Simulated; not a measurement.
# Screening in MgSiN2 (Pna2_1), part 2 of 2

Wanted: ε∞ of MgSiN2 (Pna2_1) from perturbation theory, a sum over states and the RPA step of G0W0, with cost.

Linear response on LDA, plane waves, PAW. Known limits of the many-body steps: not at the basis limit; coarse k mesh.

So far. Step 2 (Response to a homogeneous field): One over ε∞ averages 0.23, near the quarter of exact exchange in PBE0. Step 3 (Independent-particle spectrum): The sum gives ε∞ = 4.61, 4.57 and 4.66 without local fields.

## (3) Independent-particle spectrum (continued)

Level of this step: independent-particle optics on LDA, plane waves, PAW; PAW set soft_1.

Independent particles, no local fields, Gaussian width 0.2 eV. The ε₁ by photon energy:

```tsv
photon energy (eV)	xx	yy	zz
0	4.58	4.53	4.63
2	4.80	4.75	4.86
4	5.84	5.73	5.96
6	7.97	7.68	8.21
8	3.29	3.48	2.85
10	0.642	0.799	1.49
12	-0.00363	-1.11	-0.497
14	-1.37	-1.16	-1.26
16	-1.14	-1.31	-1.21
18	-0.554	-0.557	-0.531
20	-0.155	-0.0738	-0.140
22	0.172	0.207	0.131
24	0.328	0.317	0.285
```

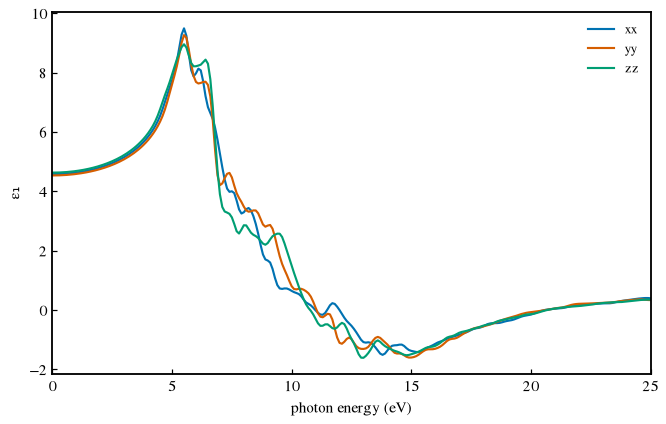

ε₁ against photon energy.

## (4) RPA screening from the G0W0 run

Now the one-shot GW correction: screening in the RPA, then the self-energy of the levels asked for. This step takes PAW set soft_1 files.

This step: G0W0 on LDA, plane waves, PAW; PAW set soft_1.

File input.yaml:

```yaml
crystal:
  lattice:
    - [5.27078, 0.0, 0.0]
    - [0.0, 6.46916, 0.0]
    - [0.0, 0.0, 4.98401]
  atoms:
    - { symbol: Mg, position: [0.08448, 0.62255, 0.9866] }
    - { symbol: Mg, position: [0.91552, 0.37745, 0.4866] }
    - { symbol: Mg, position: [0.41552, 0.12255, 0.4866] }
    - { symbol: Mg, position: [0.58448, 0.87745, 0.9866] }
    - { symbol: Si, position: [0.0693, 0.1249, 0.0] }
    - { symbol: Si, position: [0.9307, 0.8751, 0.5] }
    - { symbol: Si, position: [0.4307, 0.6249, 0.5] }
    - { symbol: Si, position: [0.5693, 0.3751, 0.0] }
    - { symbol: "N", position: [0.04855, 0.09562, 0.3472] }
    - { symbol: "N", position: [0.95145, 0.90438, 0.8472] }
    - { symbol: "N", position: [0.45145, 0.59562, 0.8472] }
    - { symbol: "N", position: [0.54855, 0.40438, 0.3472] }
    - { symbol: "N", position: [0.10859, 0.65527, 0.4102] }
    - { symbol: "N", position: [0.89141, 0.34473, 0.9102] }
    - { symbol: "N", position: [0.39141, 0.15527, 0.9102] }
    - { symbol: "N", position: [0.60859, 0.84473, 0.4102] }
kpoints:
  mp_grid: { grid: [4, 2, 4] }
hamiltonian:
  xc: lda
  pseudopotentials: { kind: paw, paw: { folder: soft_1 }, xc_functional: pbe }
scf:
  occupations: { method: fixed }
gw:
  n_empty_bands: 931
  ecut_chi: 180.0
  qp_bands: [v4, c4]
  qp_kpoints: band_edges
  screening: { model: contour_deformation }
```

Launch:

```
$ dft run input.yaml --threads 3 --pin off --max-ram 92160MiB --backend cuda --events-out ev --progress --plain --runs-dir out --devices 1 --max-vram 13GiB
```

Numbers of over 12 decimals in the logs are rounded to 6 here.

The program printed:

```text
GPUs: using 1 of 1 available (devices: 1).
[...]
GPU FFT provider: cuFFT
GPU libraries: cuBLAS 13.8.2, cuFFT 12.4.0, cuSOLVER 12.3.4
Crystal: 16 atoms, lattice volume = 169.942 Å³
Basis set: ecut = 420 eV, 3341 PW (Γ)
Bands: 64, of which v1, the nominal top of the filled ones, is band 48 counted from 1 (47 counted from 0)
Symmetry: 4 space group operations
[...]
k-points: 18 of 32 (time reversal used)
[...]
0    52     13.4924    -5.8372    -4.4377   -11.1530  0.8243    14.3770    14.3706  root
[...]
17    49     12.9404    -6.6976    -4.3243   -11.9019  0.8237    13.8265    13.8204  root
    17    50     12.9404    -6.6976    -4.3243   -11.9019  0.8237    13.8265    13.8204  root
    17    51     13.7559    -7.0447    -4.4187   -12.3605  0.8159    14.6600    14.6530  root
    17    52     13.7559    -7.0447    -4.4187   -12.3605  0.8159    14.6600    14.6530  root
[key lines of the parts left out:]
SCF converged after 9 iterations
Free energy (F): -13053.386441 eV
Fermi energy:    7.632073 eV
```

Elapsed: 78 s, on 1 × NVIDIA H100 80GB HBM3 (shared by 6 runs) with 3 threads of AMD EPYC 7R13 (Zen 3), shared host; peak memory 4.2 GiB.

This step gave:

```
bands summed                                 : 979
RPA ε∞ on this mesh (eigenvalues)            : 4.194, 4.203, 4.251
plane waves in the screening matrix          : 931
G0W0 gap on the mesh                         : 5.775 eV
k of the valence top                         : 0, -0.5, -0.5
k of the conduction bottom                   : 0, 0, 0
starting gap on the mesh                     : 4.128 eV
least direct G0W0 gap on the computed points : 6.259 eV
```

The gap on the mesh goes from 4.13 eV to 5.77 eV, a correction of +1.65 eV. Between the two edge states, bare exchange in place of the xc potential would open the gap by 8.64 eV, and correlation takes back 7.00 eV.

Mean over the mesh in bins of 0.25 1/Å. The static inverse dielectric function, diagonal by length of q+G:

```tsv
length of q+G (Å⁻¹)	static inverse dielectric function, diagonal
0.31	0.255
0.76	0.331
1.04	0.389
1.53	0.503
1.77	0.558
2.24	0.656
2.51	0.706
3.01	0.783
3.25	0.812
3.75	0.859
4.00	0.878
4.50	0.910
4.76	0.924
5.25	0.946
5.50	0.954
6.00	0.969
6.25	0.974
6.75	0.983
```

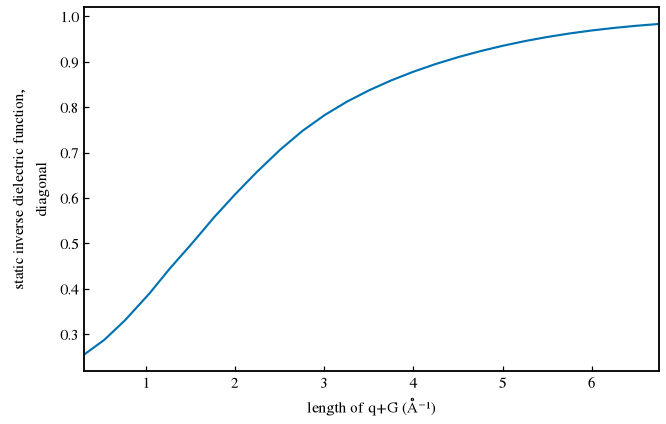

Static inverse dielectric function, diagonal, plotted against length of q+G.

## (5) The values together

Times are wall times on 1 × NVIDIA H100 80GB HBM3 (shared by 6 runs) with 3 threads of AMD EPYC 7R13 (Zen 3), shared host, good to a factor of about two.

```tsv
method	mesh	ε∞, low	middle	high	mean	time
perturbation theory (local fields and xc kernel)	4×4×4 (response on 64 points)	4.32	4.38	4.44	4.38	40 s
sum over states (no local fields)	4×4×6	4.57	4.61	4.66	4.62	72 s
RPA with local fields, on the GW mesh	4×2×4	4.19	4.20	4.25	4.22	78 s
```

## (6) Outcome

```json
{
 "perturbation theory (local fields and xc kernel)": "4.32, 4.38, 4.44",
 "sum over states (no local fields)": "4.57, 4.61, 4.66",
 "RPA with local fields, on the GW mesh": "4.19, 4.20, 4.25"
}
```

What this shows: Mean Born effective charge: Mg1 1.97, Si5 3.12, N9 -2.53, N13 -2.56 e. The ε₂ (xx) has its highest peak at 7 eV. The loss function (xx) has its highest peak at 20.4 eV. The sum without local fields gives 4.62 in the mean against 4.38 by perturbation theory; local fields lower ε∞ and the xc kernel gives part of it back, though the sum also carries the error of its own mesh. The RPA values on the 4×2×4 mesh average 0.96 times those of perturbation theory (means 4.22 and 4.38). Without the xc kernel RPA should lie a little lower, as the mean does. LDA usually puts the gap too low, which tends to raise ε∞. Ions are clamped, so the lattice part of the static constant is not in these numbers.

[Paths, hosts, dates, memory and timing lines, banners, echoed tables and standing remarks are left out of the program output.]

[Logs are printed without paths, hosts, clocks, repeated set-up lines and the standing remarks that a program may print on its own settings, such as how far it seeks lower states.]

[Runs of the session that timed out or met a known fault of the program may be left out.]

[Cells called generated may have been cut or substituted from an entry of the Crystallography Open Database or the Materials Project.]

[Hosts, paths, dates, database ids (printed as entryN), source tags and the programs' standing remarks are cut or masked in the printed files.]
